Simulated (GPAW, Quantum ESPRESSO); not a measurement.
# Near-edge structure at the O K edge of RbHO (P2_1/m), part 3 of 6

Do two independent programs agree on the O K edge of RbHO (P2_1/m)? The same cell and functional are run with XSpectra and with GPAW.

Quantum ESPRESSO 7.5 and GPAW 26.7.0; core-hole supercells, plane-wave PAW LDA.

So far. Step 2 (The field without a hole (Quantum ESPRESSO)): The mesh shows a gap of 3.00 eV, so the hole is first treated in a charged cell, without the excited electron. Step 3 (Spectrum without a core hole, O atom 3 (Quantum …): Main maxima below 24 eV (height): 3.3 eV (1.61), 6.7 eV (1.60), 8.1 eV (1.38), 12.4 eV (0.85), 15.9 eV (1.37) and 22.8 eV (0.80). A K edge sees empty p states on the absorber.

## Step 8: Spectrum with FCH, O atom 3 (Quantum ESPRESSO)

Level of this step: X-ray absorption near-edge structure, plane-wave PAW LDA, one-electron final states by a Lanczos continued fraction (Quantum ESPRESSO).

The Lanczos recursion gives the spectrum without computing empty bands; each polarisation needs a run of its own on the full k mesh. xe0 is set between filled and empty states, and states below it are cut. The file of filecore holds the core orbital, taken from the hole-free data set.

xspectra.in reads:

```
&input_xspectra
   calculation='xanes_dipole', edge='K'
   prefix='x', outdir='tmp', xiabs=2, xe0=4.5461
   xonly_plot=.false., x_save_file='xanes.sav'
   xniter=3000, xcheck_conv=20, xerror=0.005
   xcoordcrys=.false., xepsilon(1)=1, xepsilon(2)=0, xepsilon(3)=0
/
&plot
   xnepoint=413, xemin=-10, xemax=45, terminator=.true., cut_occ_states=.true.
   xgamma=0.4
/
&pseudos
   filecore='../O.wfc'
/
&cut_occ
   cut_desmooth=0.1, cut_stepl=0.05, cut_stepu=0.05, cut_ierror=1e-5
/
4 4 4 0 0 0
```

xspectra_1.in, as its differences from xspectra.in of step 8:

```diff
@@ -5,3 +5,3 @@
    xniter=3000, xcheck_conv=20, xerror=0.005
-   xcoordcrys=.false., xepsilon(1)=1, xepsilon(2)=0, xepsilon(3)=0
+   xcoordcrys=.false., xepsilon(1)=0, xepsilon(2)=1, xepsilon(3)=0
 /
```

xspectra_2.in, as its differences from xspectra_1.in of step 8:

```diff
@@ -5,3 +5,3 @@
    xniter=3000, xcheck_conv=20, xerror=0.005
-   xcoordcrys=.false., xepsilon(1)=0, xepsilon(2)=1, xepsilon(3)=0
+   xcoordcrys=.false., xepsilon(1)=0, xepsilon(2)=0, xepsilon(3)=1
 /
```

Launch:

```bash
$ OMP_NUM_THREADS=1 mpirun --oversubscribe --bind-to none -np 4 xspectra.x -nk 4 -in xspectra.in > xspectra.out
```

The log of the run:

```text
     [... banner and references ...]
Reading input_file

     calculation: xanes_dipole

     xepsilon  [cartesian coordinates]:   1.000000   0.000000   0.000000

     xonly_plot: FALSE
        => complete calculation: Lanczos + spectrum plot

     filecore (core-wavefunction file): ../O.wfc

     main plot parameters:
        cut_occ_states: TRUE
        gamma_mode:  constant
        -> using xgamma [eV]:  0.40
        xemin [eV]: -10.00
        xemax [eV]:  45.00
        xnepoint:  413
        xe0 [eV]:   4.546100 (energy zero read in input file)

     WARNING: variable ef_r is obsolete

                      Reading SCF save directory: x.save

     tmp/x.save/

     Exchange-correlation= PZ
                           (   1   1   0   0   0   0   0)

     G-vector sticks info

                           Getting the Fermi energy

     From SCF save directory:
        ehomo [eV]:    3.3954 (highest occupied level)
        elumo [eV]:    5.6969 (lowest occupied level)
        ef    [eV]:    3.3954

     -> ef (in eV) will be written in x_save_file

                           Energy zero of the spectrum

     -> ef will NOT be used as energy zero of the spectrum
       (because xe0 read in input file)

     G-vector sticks info

     bravais-lattice index     =            0
     lattice parameter (alat)  =      11.1290  a.u.
     unit-cell volume          =    1350.8609 (a.u.)^3
     number of atoms/cell      =           12
     number of atomic types    =            4
     number of electrons       =        64.00
     number of Kohn-Sham states=           36
     kinetic-energy cutoff     =      50.0000  Ry
     charge density cutoff     =     360.0000  Ry
     Exchange-correlation= PZ
                           (   1   1   0   0   0   0   0)

     celldm(1)=  11.128962  celldm(2)=   0.000000  celldm(3)=   0.000000
     celldm(4)=   0.000000  celldm(5)=   0.000000  celldm(6)=   0.000000

     crystal axes: (cart. coord. in units of alat)
               a(1) = (  -0.708477   0.705734   0.000000 )
               a(2) = (  -0.708477  -0.705734   0.000000 )
               a(3) = (   0.461299   0.000000   0.980054 )

     reciprocal axes: (cart. coord. in units 2 pi/alat)
               b(1) = ( -0.705739  0.708483  0.332182 )
               b(2) = ( -0.705739 -0.708483  0.332182 )
               b(3) = (  0.000000  0.000000  1.020352 )

     PseudoPot. #1 for Rb:     Pseudo is Projector augmented-wave + core cor, Zval =  9.0

     ../pp/O.lda-n-kjpaw-1sch.UPF
     Pseudo is Projector augmented-wave + core cor, Zval =  7.0
     Shape of augmentation charge: PSQ
     Using radial grid of 1095 points,  4 beta functions with:
                l(1) =   0
                l(2) =   0
                l(3) =   1
                l(4) =   1
     Q(r) pseudized with 0 coefficients

     ../pp/O.lda-n-kjpaw.UPF
     Pseudo is Projector augmented-wave + core cor, Zval =  6.0
     Shape of augmentation charge: PSQ
     Using radial grid of 1095 points,  4 beta functions with:
                l(1) =   0
                l(2) =   0
                l(3) =   1
                l(4) =   1
     Q(r) pseudized with 0 coefficients

     ../pp/H.lda-n-kjpaw.UPF
     Pseudo is Projector augmented-wave, Zval =  1.0
     Shape of augmentation charge: PSQ
     Using radial grid of  929 points,  2 beta functions with:
                l(1) =   0
                l(2) =   0
     Q(r) pseudized with 0 coefficients

     atomic species   valence    mass     pseudopotential
     Rb                9.00     1.00000     Rb( 1.00)
     O0                7.00     1.00000     O ( 1.00)
     O                 6.00     1.00000     O ( 1.00)
     H                 1.00     1.00000     H ( 1.00)

      2 Sym. Ops. (no inversion) found

   Cartesian axes

     site n.     atom                  positions (alat units)
         1        Rb     tau(   1) = (  -0.2987267  -0.1764334   0.6975226  )
         2        Rb     tau(   2) = (  -0.2987267   0.5293003   0.6975226  )
[...]
k(    4) = (   0.0000000   0.0000000   0.7652641), wk =   0.0312500
        k(    5) = (  -0.1764348  -0.1771206   0.0830456), wk =   0.0312500
[...]
k(   62) = (  -1.0586085   0.0000000   0.7533615), wk =   0.0312500
        k(   63) = (  -1.0586085   0.0000000   1.0084495), wk =   0.0312500
        k(   64) = (  -1.0586085   0.0000000   1.2635376), wk =   0.0312500

     Dense  grid:   155863 G-vectors     FFT dimensions: (  72,  72,  75)

     Smooth grid:    64501 G-vectors     FFT dimensions: (  60,  60,  60)

     The potential is recalculated from file :
     tmp/x.save/charge-density

     Starting wfcs are   52 atomic wfcs
     Checking if some PAW data can be deallocated...

               Reading core wavefunction file for the absorbing atom

     ../O.wfc successfully read

                              Attributing the PAW radii
                     for the absorbing atom [units: Bohr radius]

        PAW proj 1: r_paw(l= 0)= 1.95  (1.5*r_cut)
        PAW proj 2: r_paw(l= 0)= 1.95  (1.5*r_cut)
        PAW proj 3: r_paw(l= 1)= 2.03  (1.5*r_cut)
        PAW proj 4: r_paw(l= 1)= 2.03  (1.5*r_cut)

        NB: The calculation will not necessary use all these r_paw values.
            - For a edge in the electric-dipole approximation,
              only the r_paw(l=1) values are used.
            - For a K edge in the electric-quadrupole approximation,
              only the r_paw(l=2) values are used.

            - For a L2 or L3 edge in the electric-quadrupole approximation,

              all projectors (s, p and d) are used.

     init_gipaw_1: projectors nearly linearly dependent:
     ntyp =  4, l/n1/n2 =  0 2 1  0.99769426

                          Starting XANES calculation
                     in the electric dipole approximation

     Method of calculation based on the Lanczos recursion algorithm
        - STEP 1: Construction of a kpoint-dependent Lanczos basis,
          in which the Hamiltonian is tridiagonal (each 'iter'
          corresponds to the calculation of one more Lanczos vector)
        - STEP 2: Calculation of the cross-section as a continued fraction
          averaged over the k-points.

     ... Begin STEP 1 ...

        Radial transition matrix element(s) used in the calculation of the
        initial vector of the Lanczos basis (|tilde{phi}_abs> normalized)
        | For PAW proj. (l=1) #1: radial matrix element =   0.161351071
        | For PAW proj. (l=1) #2: radial matrix element =   0.207521030

NB: the    16 k-point are not all listed below because npool=  4
        |-------------------------------------------------------------
        ! k-point #     1:  ( 0.0000,  0.0000,  0.0000),  0.0312,   1
        |-------------------------------------------------------------
 okvan= T
        |   Norm of the initial Lanczos vector: 0.11106808E+00
        |   Estimated error at iter     20:   1.00437542
        |   Estimated error at iter     40:   0.57671870
        |   Estimated error at iter     60:   0.07006378
        |   Estimated error at iter     80:   0.09191892
        |   Estimated error at iter    100:   0.08548085
[...]
!   => CONVERGED at iter    380 with error=  0.00266373
        |-------------------------------------------------------------
        ! k-point #     2:  ( 0.0000,  0.0000,  0.2551),  0.0312,   1
        |-------------------------------------------------------------
 okvan= T
        |   Norm of the initial Lanczos vector: 0.11106867E+00
[...]
!   => CONVERGED at iter    400 with error=  0.00448035
        |-------------------------------------------------------------
     [... 13 further k-points ...]
        ! k-point #    16:  (-0.5293, -0.5314,  1.0144),  0.0312,   1
        |-------------------------------------------------------------
 okvan= T
        |   Norm of the initial Lanczos vector: 0.11106306E+00
[...]
|   Estimated error at iter    360:   0.00914491
        |   Estimated error at iter    380:   0.00606380
        |   Estimated error at iter    400:   0.00753706
        !   => CONVERGED at iter    420 with error=  0.00431549

     Results of STEP 1 successfully written in x_save_file
     x_save_file name:
     ->  xanes.sav
     x_save_file version:  2

     ... End STEP 1 ...

     ... Begin STEP 2 ...

     The spectrum is calculated using the following parameters:
        xe0 [eV]:    4.5461
        the occupied states are elimintate from the spectrum
        xemin [eV]: -10.00
        xemax [eV]:  45.00
        xnepoint:  413
        constant broadening parameter [eV]:    0.400
        Core level energy [eV]:  -543.1
         (from electron binding energy of neutral atoms in X-ray data booklet)

     Cross-section successfully written in xanes.dat

     ... End STEP 2 ...

                                END JOB XSpectra
```

Run time: 2.3 min. Hardware: 4 MPI ranks of Arm Neoverse V2, shared host; peak memory 0.22 GiB.

The O K spectrum, O atom 3, full core hole (charged cell) (energy from the lowest empty level; intensity scaled to a mean of 1 over the first 20 eV; the points at xe0, where the cut of filled states can leave a spike, are interpolated; polarised curves are means over the symmetry-equivalent atoms):

```
E (eV)  isotropic  ε ∥ x  ε ∥ y  ε ∥ z
  -2.0       0.06   0.05   0.03   0.11
  -0.5       0.17   0.12   0.06   0.33
   1.0       1.40   0.82   0.18   3.19
   2.5       1.44   1.26   1.15   1.91
   4.0       1.29   1.18   1.17   1.50
   5.5       1.40   1.44   1.13   1.61
   7.0       1.15   1.02   1.14   1.28
   8.5       1.22   1.28   0.64   1.74
  10.0       0.76   0.69   0.50   1.08
  11.5       0.82   0.63   0.89   0.93
  13.0       0.80   0.73   0.77   0.92
  14.5       0.85   0.80   0.92   0.84
  16.0       1.13   1.22   1.03   1.16
  17.5       0.79   0.70   0.67   1.00
  19.0       0.68   0.63   0.64   0.76
  20.5       0.73   0.70   0.71   0.77
  22.0       0.77   0.74   0.77   0.79
  23.5       0.75   0.81   0.81   0.64
  25.0       0.75   0.72   0.80   0.73
  26.5       0.63   0.67   0.64   0.60
  28.0       0.65   0.64   0.63   0.67
  29.5       0.60   0.66   0.61   0.54
  31.0       0.51   0.53   0.46   0.54
```

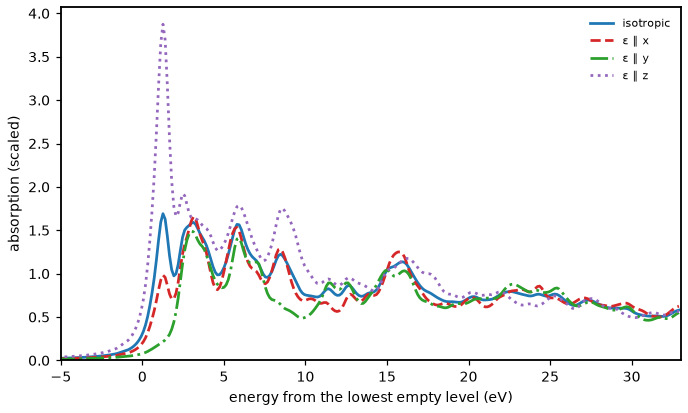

The O K edge, O atom 3, full core hole (charged cell): main maxima at 1.3, 3.1 and 5.8 eV.

Main maxima below 24 eV (height): 1.3 eV (1.69), 3.1 eV (1.59), 5.8 eV (1.57), 8.5 eV (1.22), 12.6 eV (0.86) and 15.9 eV (1.14). 

The hole costs E(hole) − E(ground) = 528.69 eV, and the lowest empty level of the hole cell lies at 5.70 eV, which puts the zero at 534.38 eV. One term is added: -8.83 eV, since the hole is spin-paired here and a spin-polarised one costs that much less in the free atom (computed apart). The photon energy is then 525.55 eV. The functional and the charged cell's background leave an error in such absolute values: in the free atom LDA prices this hole 4.1 eV below PBE (computed apart), and PBE is itself good to a few eV.

## Step 9: Another broadening

The final state's lifetime shortens with energy, so measured features broaden above the edge; the saved Lanczos coefficients are redrawn with a width that grows.

xspectra_plot.in reads:

```
&input_xspectra
   calculation='xanes_dipole', edge='K'
   prefix='x', outdir='tmp', xiabs=2, xe0=4.5461
   xonly_plot=.true., x_save_file='xanes.sav'
   xniter=3000, xcheck_conv=20, xerror=0.005
   xcoordcrys=.false., xepsilon(1)=1, xepsilon(2)=0, xepsilon(3)=0
/
&plot
   xnepoint=413, xemin=-10, xemax=45, terminator=.true., cut_occ_states=.true.
   gamma_mode='variable', gamma_energy(1)=4, gamma_energy(2)=25, gamma_value(1)=0.3, gamma_value(2)=2.5
/
&pseudos
   filecore='../O.wfc'
/
&cut_occ
   cut_desmooth=0.1, cut_stepl=0.05, cut_stepu=0.05, cut_ierror=1e-5
/
4 4 4 0 0 0
```

Launch:

```bash
$ OMP_NUM_THREADS=1 xspectra.x -in xspectra_plot.in > xspectra_plot.out
```

The log of the run:

```text
     [... banner and references ...]
Reading input_file
     -------------------------------------------------------------------------

     calculation: xanes_dipole

     xonly_plot: TRUE
        => only the spectrum plot

     main plot parameters:
        cut_occ_states: TRUE
        gamma_mode:  variable
        -> first, constant up to point ( 4.00, 0.30) [eV]
        -> then, linear up to point (25.00, 2.50) [eV]
        -> finally, constant up to xemax
        xemin [eV]: -10.00
        xemax [eV]:  45.00
        xnepoint:  413
[...]
xemin [eV]: -10.00
        xemax [eV]:  45.00
        xnepoint:  413
        energy-dependent broadening parameter:
         -> first, constant up to point ( 4.00, 0.30) [eV]
         -> then, linear up to point (25.00, 2.50) [eV]
         -> finally, constant up to xemax
        Core level energy [eV]:  -543.1
         (from electron binding energy of neutral atoms in X-ray data booklet)

     Cross-section successfully written in xanes.dat

     -------------------------------------------------------------------------
                                END JOB XSpectra
     -------------------------------------------------------------------------
[key lines of the parts left out:]
Fermi level [eV]:   3.3954
```

Wall time 3.6 s (1 MPI rank); peak memory 0.04 GiB.

With a Lorentzian half width 0.3 eV up to 4 eV, rising linearly to 2.5 eV at 25 eV (counted from xe0, 1.2 eV below the zero used here), the maxima are 1.3 eV (2.00), 3.1 eV (1.67), 5.8 eV (1.42) and 15.5 eV (0.90).

## Step 10: Supercell with XCH, O atom 3 (Quantum ESPRESSO)

The holes are 5.9 Å apart. The excited electron is kept in the cell, where it fills the lowest empty states and screens the hole.

Changed against the first core-hole run: core hole to XCH.

scf.in reads:

```
&control
   calculation='scf', prefix='x', pseudo_dir='../pp', outdir='tmp', tprnfor=.true.
/
&system
   ibrav=0, nat=12, ntyp=4, nbnd=40
   ecutwfc=50, ecutrho=360
   occupations='smearing', smearing='gaussian', degauss=0.003
/
&electrons
   conv_thr=1.2e-07, electron_maxstep=120
   mixing_beta=0.5
/
ATOMIC_SPECIES
Rb 1.0 Rb.lda-spn-kjpaw.UPF
O0 1.0 O.lda-n-kjpaw-1sch.UPF
O 1.0 O.lda-n-kjpaw.UPF
H 1.0 H.lda-n-kjpaw.UPF
CELL_PARAMETERS angstrom
  -4.17235912 4.15620205 0.00000000
  -4.17235912 -4.15620205 0.00000000
  2.71667724 0.00000000 5.77172594
ATOMIC_POSITIONS crystal
Rb   0.31752772 0.56752772 0.71171869
Rb   0.81752773 0.06752772 0.71171869
Rb   0.18247227 0.93247227 0.28828131
Rb   0.68247227 0.43247228 0.28828131
O0   0.15457447 0.40457447 0.23010741
O    0.65457447 0.90457447 0.23010741
O    0.34542553 0.09542553 0.76989259
O    0.84542553 0.59542553 0.76989259
H    0.15274961 0.40274961 0.07765031
H    0.65274961 0.90274961 0.07765031
H    0.34725039 0.09725040 0.92234969
H    0.84725039 0.59725039 0.92234969
K_POINTS automatic
3 3 3 0 0 0
```

Launch:

```bash
$ OMP_NUM_THREADS=1 mpirun --oversubscribe --bind-to none -np 4 pw.x -nk 4 -in scf.in > scf.out
```

The log of the run:

```text
     [... banner and references ...]
[banner, memory and clock lines left out]
using ibrav=0 with symmetry is DISCOURAGED, use correct ibrav instead

     G-vector sticks info

     bravais-lattice index     =            0
     lattice parameter (alat)  =      11.1290  a.u.
     unit-cell volume          =    1350.8609 (a.u.)^3
     number of atoms/cell      =           12
     number of atomic types    =            4
     number of electrons       =        65.00
     number of Kohn-Sham states=           40
     kinetic-energy cutoff     =      50.0000  Ry
     charge density cutoff     =     360.0000  Ry
     scf convergence threshold =      1.2E-07
     mixing beta               =       0.5000
     number of iterations used =            8  plain     mixing
     Exchange-correlation= SLA  PZ   NOGX NOGC
                           (   1   1   0   0   0   0   0)

     celldm(1)=  11.128962  celldm(2)=   0.000000  celldm(3)=   0.000000
     celldm(4)=   0.000000  celldm(5)=   0.000000  celldm(6)=   0.000000

     crystal axes: (cart. coord. in units of alat)
               a(1) = (  -0.708477   0.705734   0.000000 )
               a(2) = (  -0.708477  -0.705734   0.000000 )
               a(3) = (   0.461299   0.000000   0.980054 )

     reciprocal axes: (cart. coord. in units 2 pi/alat)
               b(1) = ( -0.705739  0.708483  0.332182 )
               b(2) = ( -0.705739 -0.708483  0.332182 )
               b(3) = (  0.000000  0.000000  1.020352 )

     PseudoPot. #1 for Rb:     Pseudo is Projector augmented-wave + core cor, Zval =  9.0

     ../pp/O.lda-n-kjpaw-1sch.UPF
     Pseudo is Projector augmented-wave + core cor, Zval =  7.0
[...]
estimated scf accuracy    <       0.00000060 Ry

     iteration # 13     ecut=    50.00 Ry     beta= 0.50
     Davidson diagonalization with overlap
     ethr =  9.28E-10,  avg # of iterations =  4.0

     End of self-consistent calculation

          k = 0.0000 0.0000 0.0000 (  8091 PWs)   bands (ev):

   -21.9369 -21.8722 -21.5356 -21.3293 -18.9632 -13.2473 -13.1219 -13.0599
    -6.8630  -6.5121  -6.4849  -6.0760  -6.0238  -5.9996  -5.9870  -5.7326
    -5.7045  -5.5450  -5.3962  -5.3741  -5.1220  -2.6427  -2.6185  -0.6631
    -0.6427  -0.4237   2.9209   2.9210   2.9891   3.0177   3.1751   3.2369
     5.6741   7.9434   8.6415   9.0977   9.1470   9.2268   9.8584  10.0626

     [... bands of 9 further k-points ...]

     the Fermi energy is     7.1186 ev

!    total energy              =   -1109.26878298 Ry
     total all-electron energy =    -24385.742691 Ry
     estimated scf accuracy    <          6.6E-09 Ry
     smearing contrib. (-TS)   =      -0.00021076 Ry
     internal energy E=F+TS    =   -1109.26857222 Ry

     The total energy is F=E-TS. E is the sum of the following terms:
     one-electron contribution =    -108.27193206 Ry
     hartree contribution      =      85.57449337 Ry
     xc contribution           =    -111.38679940 Ry
     ewald contribution        =    -245.31158693 Ry
     one-center paw contrib.   =    -729.87274720 Ry

     convergence has been achieved in  13 iterations

     Forces acting on atoms (cartesian axes, Ry/au):

     atom    1 type  1   force =     0.00063763    0.00000000    0.01460326
     atom    2 type  1   force =     0.00660594    0.00000000   -0.01350996
     atom    3 type  1   force =    -0.00238225    0.00023339    0.00653133
[...]
atom   11 type  4   force =     0.01272263    0.00176195    0.02567896
     atom   12 type  4   force =     0.01272263   -0.00176195    0.02567896

     Total force =     0.147906     Total SCF correction =     0.000221

     XML data file, charge density, pseudopotentials, collected wavefunctions
```

It took 32 s on 4 MPI ranks; peak memory 0.29 GiB.

Energy with the hole: -331784.932 eV, cores included.

## Step 11: Excitation energy, O atom 3 (Quantum ESPRESSO)

With the excited electron kept in the cell the system stays neutral, and the energy difference is an excitation energy by itself. In a small cell that electron takes up a good share of the lowest empty band, or all of one, which shifts the value from the true onset.

The total-energy difference is 535.31 eV. With the free-atom term of -8.83 eV for this edge, the photon energy is 526.48 eV.

[end of part 3 of 6]

[Banner, clock and machine lines of the logs are left out without a mark of their own.]

[Logs are printed without paths, hosts, clocks, repeated set-up lines and the standing remarks that a program may print on its own settings, such as how far it seeks lower states.]

[Hosts, paths, dates, database ids (printed as entryN), source tags and the programs' standing remarks are cut or masked in the printed files.]

[Lists of maxima count a maximum above −3 eV only where it reaches 4 % of the highest in the window and stands out from its surroundings by 2 % of it (1.5 % where it reaches 55 %); shoulders and weaker maxima are passed over, and of the rest the first, up to two pre-edge ones and the few strongest are named.]
